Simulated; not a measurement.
# LaS at 600 K: what is left of the bands

LaS (space group Fm3̄m) as one snapshot of a short molecular-dynamics run at 600 K. Each dot is a state of the changed cell, its area the share of a small-cell state at that wave vector; grey lines are the bands of the unchanged cell, joined by number, so that crossings can look like narrow gaps. Computed with LDA+U (a plane-wave cutoff of 420 eV and 4 × 4 × 4 k-points). Zero is the Fermi level.

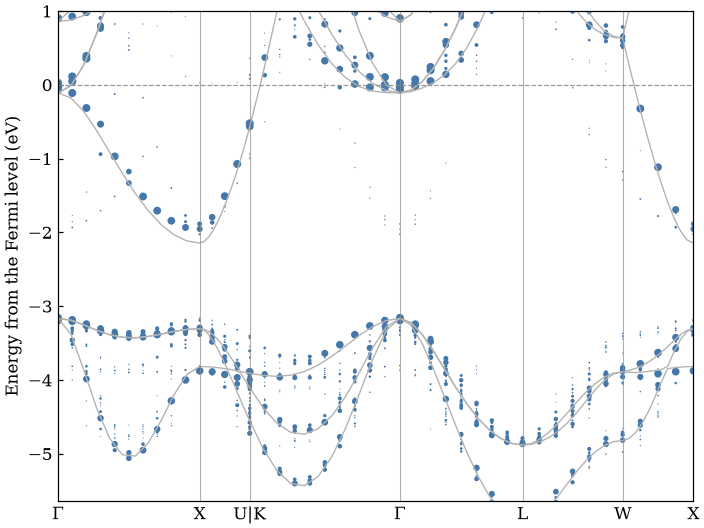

Of the filled weight down to −5.0 eV, 27 % lies in levels that hold at least 0.8 of a state, those at one energy counted together, and 51 % in fragments under 0.5. So many levels share a small-cell state among them. In a supercell even a slight disorder does that, since it mixes the states that fold onto one energy. One set of positions of 16 atoms is shown; an average over many would turn the separate levels into smooth, broadened bands. Spin–orbit coupling is left out.

What the underlying runs cost (LDA+U, LaS, cutoff 420 eV), all on 2 threads of Arm Neoverse V2, shared host:

| run | atoms | k-mesh | dense mesh | wall time |
| --- | --- | --- | --- | --- |
| SCF, states at listed k-points and DOS | 16 | 4×4×4 | – | 3.8 min |
| SCF, bands and DOS | 2 | 8×8×8 | 12×12×12 | 3.4 s |
